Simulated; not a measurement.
**Molecular dynamics of CH$_{7}$FSSi$_{2}$ (part 1 of 2)**

- system: CH$_{7}$FSSi$_{2}$, SMILES C[SiH](F)S[SiH3]
- method: RKS BLYP/def2-SVP

The geometry comes from this level: PBE0-D4/def2-TZVP. Figures and captions count atoms from 1; the log counts them from 0 in places.

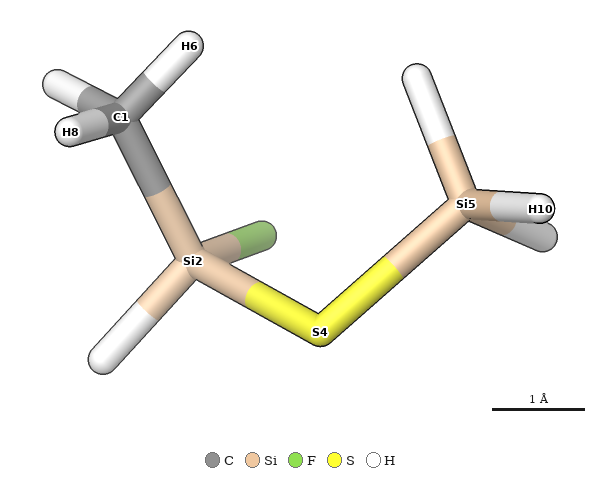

*The structure as given in the input (stick view, seen at a tilt; atoms are numbered from 1 in the order of the input).*

Bond lengths as drawn: C–H 1.09 Å, C–Si 1.85 Å, F–Si 1.60 Å, H–Si 1.48 to 1.49 Å and S–Si 2.13 to 2.14 Å.

### The input
```yaml
crystal:
  periodic: [false, false, false]
  atoms:
    - {symbol: C, position_ang: [-1.661827, -0.545401, 0.626800]}
    - {symbol: Si, position_ang: [-0.085849, 0.168650, 1.280591]}
    - {symbol: F, position_ang: [0.968274, -1.027432, 1.448141]}
    - {symbol: S, position_ang: [0.752020, 1.668036, 0.024941]}
    - {symbol: Si, position_ang: [1.465323, 0.433339, -1.573117]}
    - {symbol: H, position_ang: [-1.518176, -0.991726, -0.358983]}
    - {symbol: H, position_ang: [-2.035574, -1.317082, 1.304887]}
    - {symbol: H, position_ang: [-2.418343, 0.238228, 0.542366]}
    - {symbol: H, position_ang: [-0.265604, 0.812013, 2.602512]}
    - {symbol: H, position_ang: [1.588169, 1.319286, -2.755557]}
    - {symbol: H, position_ang: [0.502285, -0.659538, -1.862434]}
    - {symbol: H, position_ang: [2.786303, -0.153473, -1.246146]}
basis:
  gaussian: {orbitals: def2-SVP}
hamiltonian: {xc: {name: BLYP}}
md: {timestep: 0.5 fs, n_steps: 20, ensemble: nvt_nose_hoover, temperature: 500, initial_velocities: maxwell_boltzmann, seed: 615}
```

Launch command:
```bash
dft run in.yaml --threads 4 --pin off --events-out ev --progress --plain --max-ram 10444MiB
```

### The program's output
```
Functional definition: BLYP
  name "BLYP"
  cite "Becke, Phys. Rev. A 38, 3098 (1988) doi:10.1103/PhysRevA.38.3098"
  cite "Lee, Yang & Parr, Phys. Rev. B 37, 785 (1988) doi:10.1103/PhysRevB.37.785"
  parameter beta = 0.0042
  parameter a = 0.04918
  parameter b = 0.132
  parameter c = 0.2533
  parameter d = 0.349
  exchange = b88_x(beta = beta)
  correlation = lyp_c(a = a, b = b, c = c, d = d)
1309 factors; their error is unknown
mean field evaluation 1: about -30439.8516 eV, gradient 6.2e1 eV
mean field evaluation 2: about -30428.1260 eV, gradient 9.2e1 eV
mean field evaluation 4: about -30448.6715 eV, gradient 7.5e0 eV
mean field evaluation 8: about -30448.7927 eV, gradient 1.1e-1 eV
mean field evaluation 16: about -30448.6946 eV, gradient 2.2e-4 eV
mean field -30448.69461024 eV, -1118.9688880597 hartree, gradient 4.1e-5 eV, S^2 0.000000; 0 other end points of the search recorded, 0 dependent functions left out
the calculation of the forces begins
reference -30448.69498048 eV, -1118.9689016658 hartree; 33, 33 occupied and 84, 84 virtual orbitals, 1309 factors
md step     0: t =     0.00 fs  T =   500.0 K  F+E_penalty+E_count = -30448.69461024 eV  E_kin = 0.646300 eV  conserved = -30448.04831024 eV  (29 SCF iters)
these checks for a lower state are left out or cut short: starts, cluster_reference, orbital_swaps, neighbouring_geometries, increment
1309 factors; their error is unknown
mean field -30448.65487652 eV, -1118.9674278727 hartree, gradient 1.5e-5 eV, S^2 0.000000; 0 other end points of the search recorded, 0 dependent functions left out
[... from here on the field's lines of each further geometry are left out, up to the last ...]
md step     1: t =     0.50 fs  T =   469.7 K  F+E_penalty+E_count = -30448.65487652 eV  E_kin = 0.607128 eV  conserved = -30448.04774867 eV  (29 SCF iters)
md step     2: t =     1.00 fs  T =   408.7 K  F+E_penalty+E_count = -30448.57439073 eV  E_kin = 0.528264 eV  conserved = -30448.04612908 eV  (30 SCF iters)
md step     3: t =     1.50 fs  T =   336.6 K  F+E_penalty+E_count = -30448.47917301 eV  E_kin = 0.435123 eV  conserved = -30448.04405806 eV  (30 SCF iters)
md step     4: t =     2.00 fs  T =   277.8 K  F+E_penalty+E_count = -30448.40157555 eV  E_kin = 0.359095 eV  conserved = -30448.04250053 eV  (30 SCF iters)
md step     5: t =     2.50 fs  T =   250.3 K  F+E_penalty+E_count = -30448.36573118 eV  E_kin = 0.323577 eV  conserved = -30448.04219157 eV  (31 SCF iters)
md step     6: t =     3.00 fs  T =   258.1 K  F+E_penalty+E_count = -30448.37664373 eV  E_kin = 0.333597 eV  conserved = -30448.04310862 eV  (30 SCF iters)
md step     7: t =     3.50 fs  T =   290.8 K  F+E_penalty+E_count = -30448.42034319 eV  E_kin = 0.375868 eV  conserved = -30448.04457319 eV  (31 SCF iters)
md step     8: t =     4.00 fs  T =   331.2 K  F+E_penalty+E_count = -30448.47374871 eV  E_kin = 0.428054 eV  conserved = -30448.04584051 eV  (30 SCF iters)
md step     9: t =     4.50 fs  T =   363.3 K  F+E_penalty+E_count = -30448.51597347 eV  E_kin = 0.469646 eV  conserved = -30448.04653481 eV  (30 SCF iters)
md step    10: t =     5.00 fs  T =   377.7 K  F+E_penalty+E_count = -30448.53453600 eV  E_kin = 0.488153 eV  conserved = -30448.04666276 eV  (29 SCF iters)
md step    11: t =     5.50 fs  T =   371.2 K  F+E_penalty+E_count = -30448.52586493 eV  E_kin = 0.479824 eV  conserved = -30448.04640015 eV  (30 SCF iters)
md step    12: t =     6.00 fs  T =   346.2 K  F+E_penalty+E_count = -30448.49297552 eV  E_kin = 0.447505 eV  conserved = -30448.04591159 eV  (29 SCF iters)
md step    13: t =     6.50 fs  T =   308.1 K  F+E_penalty+E_count = -30448.44302106 eV  E_kin = 0.398261 eV  conserved = -30448.04528247 eV  (29 SCF iters)
md step    14: t =     7.00 fs  T =   264.5 K  F+E_penalty+E_count = -30448.38581302 eV  E_kin = 0.341860 eV  conserved = -30448.04455375 eV  (30 SCF iters)
md step    15: t =     7.50 fs  T =   224.2 K  F+E_penalty+E_count = -30448.33292581 eV  E_kin = 0.289805 eV  conserved = -30448.04379655 eV  (30 SCF iters)
md step    16: t =     8.00 fs  T =   196.4 K  F+E_penalty+E_count = -30448.29628817 eV  E_kin = 0.253851 eV  conserved = -30448.04318366 eV  (31 SCF iters)
md step    17: t =     8.50 fs  T =   188.2 K  F+E_penalty+E_count = -30448.28535352 eV  E_kin = 0.243206 eV  conserved = -30448.04296658 eV  (31 SCF iters)
md step    18: t =     9.00 fs  T =   201.8 K  F+E_penalty+E_count = -30448.30327679 eV  E_kin = 0.260839 eV  conserved = -30448.04333951 eV  (31 SCF iters)
md step    19: t =     9.50 fs  T =   232.7 K  F+E_penalty+E_count = -30448.34410450 eV  E_kin = 0.300824 eV  conserved = -30448.04428141 eV  (29 SCF iters)
the calculation of the forces begins
reference -30448.39361748 eV, -1118.9578267801 hartree; 33, 33 occupied and 84, 84 virtual orbitals, 1309 factors
1309 factors; their error is unknown
mean field evaluation 192: about -30448.3932 eV, gradient 1.6e-1 eV
mean field -30448.39324267 eV, -1118.9578130058 hartree, gradient 1.9e-5 eV, S^2 0.000000; 1 other end points of the search recorded, 0 dependent functions left out
the calculation of the forces begins
reference -30448.39361748 eV, -1118.9578267801 hartree; 33, 33 occupied and 84, 84 virtual orbitals, 1309 factors
md step    20: t =    10.00 fs  T =   269.9 K  F+E_penalty+E_count = -30448.39324267 eV  E_kin = 0.348846 eV  conserved = -30448.04552118 eV  (30 SCF iters)
```

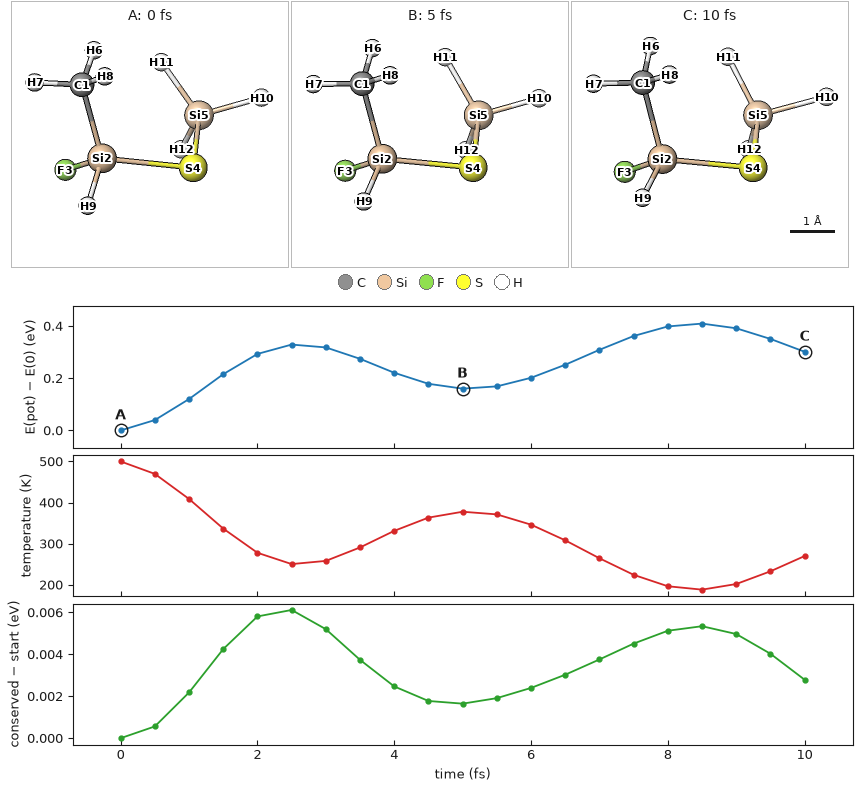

*Frames of the molecular dynamics (ball-and-stick, seen at a tilt) above the curves, on which the letters mark them.*

The trajectory kept here has 21 frames over 10 fs. The temperature starts at 500 K, ranges from 188 to 500 K and averages 271 K over the second half. The potential energy ends 0.301 eV above its first value. The conserved quantity stays within 0.0061 eV. After an unweighted best fit of the last frame on the first, the root-mean-square displacement is 0.12 Å, and H9 has moved furthest (0.22 Å).

```
Total energy: -30448.39361748 eV, -1118.9578267801 hartree
Atom 0 at    -1.715605    -0.535401     0.588221 Å, force     1.374627    -2.108618     0.437808 eV/Å
Atom 1 at    -0.080541     0.183941     1.286176 Å, force    -1.180940    -1.141300     0.213302 eV/Å
Atom 2 at     1.023657    -1.041407     1.468322 Å, force    -0.213720     0.261711     0.061249 eV/Å
Atom 3 at     0.762199     1.659836     0.021241 Å, force    -0.066950     0.987661     0.494036 eV/Å
Atom 4 at     1.446366     0.426450    -1.555526 Å, force     0.815844     0.902649    -2.612344 eV/Å
Atom 5 at    -1.588541    -1.094561    -0.387333 Å, force    -0.097258     0.308613     0.630113 eV/Å
Atom 6 at    -2.121690    -1.268806     1.381490 Å, force     0.252032     0.825491    -0.911778 eV/Å
Atom 7 at    -2.385481     0.279942     0.428592 Å, force    -1.071950     1.004890    -0.100703 eV/Å
Atom 8 at    -0.528365     0.725209     2.608747 Å, force     0.507895     0.223018     0.073422 eV/Å
Atom 9 at     1.546478     1.441358    -2.811668 Å, force    -0.091255    -0.846860     1.185893 eV/Å
Atom 10 at     0.508058    -0.620376    -2.066293 Å, force    -0.013907    -0.200693     0.356202 eV/Å
Atom 11 at     2.862124    -0.044107    -1.375609 Å, force    -0.214418    -0.216561     0.172801 eV/Å
Dipole moment:    -0.267515    -0.066996    -0.008529 e Å
```

### Trajectory as extended XYZ (Å, eV, eV/Å), 21 frames, from step=0 to step=20
```
12
Properties=species:S:1:pos:R:3:forces:R:3 step=0 time_fs=0.0 energy=-30448.69461 temperature=500.0
C    -1.6618   -0.5454    0.6268    0.0216   0.0375   0.0184
Si   -0.0858    0.1686    1.2806   -0.7953   0.8050   0.3248
F     0.9683   -1.0274    1.4481    1.0570  -1.2054   0.1521
S     0.7520    1.6680    0.0249    0.0417   0.8277   0.0570
Si    1.4653    0.4333   -1.5731    0.1610  -0.1410  -0.2760
H    -1.5182   -0.9917   -0.3590    0.0357  -0.2399  -0.4821
H    -2.0356   -1.3171    1.3049   -0.2101  -0.3937   0.3276
H    -2.4183    0.2382    0.5424   -0.4072   0.3678  -0.0482
H    -0.2656    0.8120    2.6025   -0.0559   0.1385   0.2367
H     1.5882    1.3193   -2.7556    0.0373   0.1347  -0.2277
H     0.5023   -0.6595   -1.8624   -0.1434  -0.2026  -0.0916
H     2.7863   -0.1535   -1.2461    0.2577  -0.1285   0.0090
12
Properties=species:S:1:pos:R:3:forces:R:3 step=1 time_fs=0.5 energy=-30448.65488 temperature=469.7
C    -1.6646   -0.5479    0.6254   -0.0367   1.3195  -0.0738
Si   -0.0845    0.1692    1.2804   -0.9215   0.7713   0.3523
F     0.9701   -1.0272    1.4490    1.0433  -1.1798   0.1605
S     0.7525    1.6669    0.0246    0.0339   0.8529   0.0943
Si    1.4641    0.4339   -1.5721    0.1365  -0.4421  -0.0476
H    -1.5225   -0.9897   -0.3452    0.1097  -0.4661  -1.0047
H    -2.0264   -1.2994    1.2942   -0.5536  -0.9796   0.8827
H    -2.4255    0.2569    0.5321    0.0021  -0.0925   0.0294
H    -0.2851    0.8068    2.6063   -0.0068   0.1214   0.1768
H     1.5840    1.3073   -2.7369    0.0674   0.4035  -0.5555
H     0.4986   -0.6582   -1.8780   -0.0879  -0.1650  -0.0385
H     2.7930   -0.1446   -1.2542    0.2134  -0.1434   0.0240
12
Properties=species:S:1:pos:R:3:forces:R:3 step=2 time_fs=1.0 energy=-30448.57439 temperature=408.7
C    -1.6674   -0.5502    0.6239   -0.0468   2.5087  -0.2099
Si   -0.0832    0.1697    1.2802   -1.0389   0.7332   0.3916
F     0.9721   -1.0270    1.4498    1.0215  -1.1454   0.1674
S     0.7530    1.6659    0.0242    0.0263   0.8770   0.1305
Si    1.4630    0.4343   -1.5712    0.1178  -0.7567   0.1850
H    -1.5266   -0.9889   -0.3338    0.1744  -0.6699  -1.4713
H    -2.0186   -1.2840    1.2856   -0.8818  -1.5381   1.4266
H    -2.4326    0.2753    0.5219    0.3542  -0.5097   0.1059
H    -0.3046    0.8019    2.6106    0.0448   0.1000   0.1072
H     1.5800    1.2962   -2.7196    0.0971   0.6756  -0.8866
H     0.4948   -0.6572   -1.8936   -0.0276  -0.1215   0.0170
H     2.8003   -0.1361   -1.2623    0.1589  -0.1532   0.0366
12
Properties=species:S:1:pos:R:3:forces:R:3 step=3 time_fs=1.5 energy=-30448.47917 temperature=336.6
C    -1.6702   -0.5519    0.6224   -0.0336   3.4506  -0.3595
Si   -0.0821    0.1704    1.2801   -1.1459   0.6886   0.4398
F     0.9743   -1.0271    1.4506    0.9916  -1.1023   0.1727
S     0.7536    1.6649    0.0238    0.0192   0.9002   0.1654
Si    1.4618    0.4347   -1.5702    0.1076  -1.0624   0.3982
H    -1.5302   -0.9896   -0.3259    0.2192  -0.8217  -1.8113
H    -2.0128   -1.2723    1.2804   -1.1432  -1.9682   1.8627
H    -2.4389    0.2925    0.5120    0.6318  -0.8595   0.1762
H    -0.3240    0.7972    2.6150    0.0984   0.0761   0.0316
H     1.5762    1.2868   -2.7044    0.1240   0.9320  -1.1962
H     0.4909   -0.6566   -1.9092    0.0348  -0.0747   0.0735
H     2.8079   -0.1279   -1.2702    0.0962  -0.1587   0.0469
12
Properties=species:S:1:pos:R:3:forces:R:3 step=4 time_fs=2.0 energy=-30448.40158 temperature=277.8
C    -1.6731   -0.5529    0.6209   -0.0347   4.0099  -0.4798
Si   -0.0810    0.1711    1.2800   -1.2409   0.6357   0.4938
F     0.9765   -1.0272    1.4515    0.9537  -1.0509   0.1763
S     0.7541    1.6640    0.0235    0.0125   0.9225   0.1987
Si    1.4607    0.4351   -1.5691    0.1088  -1.3334   0.5637
H    -1.5333   -0.9923   -0.3223    0.2351  -0.8952  -1.9646
H    -2.0098   -1.2654    1.2796   -1.2886  -2.1712   2.0912
H    -2.4437    0.3077    0.5025    0.8311  -1.1314   0.2369
H    -0.3431    0.7927    2.6196    0.1531   0.0517  -0.0462
H     1.5728    1.2796   -2.6920    0.1453   1.1502  -1.4551
H     0.4870   -0.6561   -1.9246    0.0967  -0.0273   0.1298
H     2.8157   -0.1201   -1.2780    0.0278  -0.1606   0.0554
12
Properties=species:S:1:pos:R:3:forces:R:3 step=5 time_fs=2.5 energy=-30448.36573 temperature=250.3
C    -1.6759   -0.5532    0.6192   -0.0764   4.1154  -0.5366
Si   -0.0800    0.1718    1.2800   -1.3230   0.5730   0.5503
F     0.9789   -1.0275    1.4524    0.9080  -0.9916   0.1779
S     0.7546    1.6632    0.0232    0.0064   0.9439   0.2301
Si    1.4596    0.4353   -1.5681    0.1236  -1.5445   0.6542
H    -1.5359   -0.9972   -0.3235    0.2183  -0.8762  -1.9014
H    -2.0099   -1.2636    1.2839   -1.2910  -2.0922   2.0501
H    -2.4465    0.3201    0.4936    0.9553  -1.3235   0.2858
H    -0.3619    0.7884    2.6241    0.2080   0.0286  -0.1225
H     1.5696    1.2751   -2.6832    0.1586   1.3081  -1.6349
H     0.4834   -0.6557   -1.9397    0.1558   0.0184   0.1846
H     2.8236   -0.1127   -1.2857   -0.0437  -0.1595   0.0624
12
Properties=species:S:1:pos:R:3:forces:R:3 step=6 time_fs=3.0 energy=-30448.37664 temperature=258.1
C    -1.6787   -0.5526    0.6174   -0.1579   3.7889  -0.5229
Si   -0.0792    0.1726    1.2800   -1.3920   0.4995   0.6059
F     0.9814   -1.0280    1.4534    0.8552  -0.9250   0.1777
S     0.7551    1.6624    0.0228    0.0008   0.9641   0.2597
Si    1.4584    0.4353   -1.5669    0.1532  -1.6754   0.6481
H    -1.5379   -1.0041   -0.3292    0.1710  -0.7671  -1.6341
H    -2.0131   -1.2668    1.2931   -1.1587  -1.7483   1.7456
H    -2.4470    0.3294    0.4853    1.0097  -1.4372   0.3220
H    -0.3802    0.7841    2.6282    0.2621   0.0083  -0.1940
H     1.5669    1.2738   -2.6782    0.1621   1.3882  -1.7130
H     0.4802   -0.6552   -1.9544    0.2099   0.0604   0.2368
H     2.8314   -0.1057   -1.2933   -0.1155  -0.1563   0.0684
```

The run behind this (12 atoms in its input) took 24 s on 4 threads of Arm Neoverse V2. The host was shared with other jobs. The program was a development build.
